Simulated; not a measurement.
# The band structure of MoS₂, by element

Three layers of MoS₂; a = 3.169 Å in the plane. A PBE calculation by the program (a plane-wave cutoff of 420 eV and 12 × 12 × 1 k-points). The size of the dots shows how much of each state lies on each element, as shares of the weight projected on atoms.

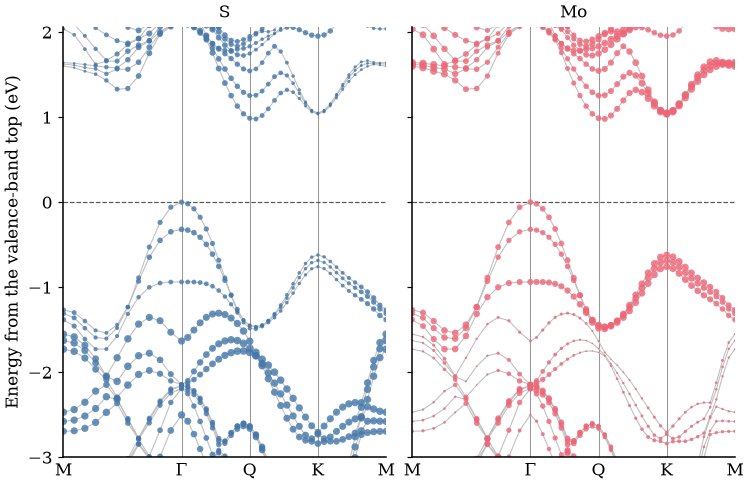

At the valence-band top, at Γ, 55 % of the weight lies on Mo and 45 % on S. At the conduction-band bottom, between Q and K (about 9 % of the way from Q), 59 % of the weight lies on Mo and 41 % on S. Along this path the valence-band top lies at Γ and the conduction-band bottom between Q and K (about 9 % of the way from Q). The gap between them is 0.98 eV and indirect; the smallest vertical gap is 1.66 eV, at K. PBE as a rule gives too small a gap, so the measured one is probably larger. The run leaves out spin–orbit coupling, which splits some of these bands by up to a few tenths of an eV.

Measured cost: 21 s on 4 threads of Arm Neoverse V2, shared host (SCF and bands, PBE+D3(BJ), MoS2, 9 atoms, k-mesh 12×12×1, cutoff 420 eV).
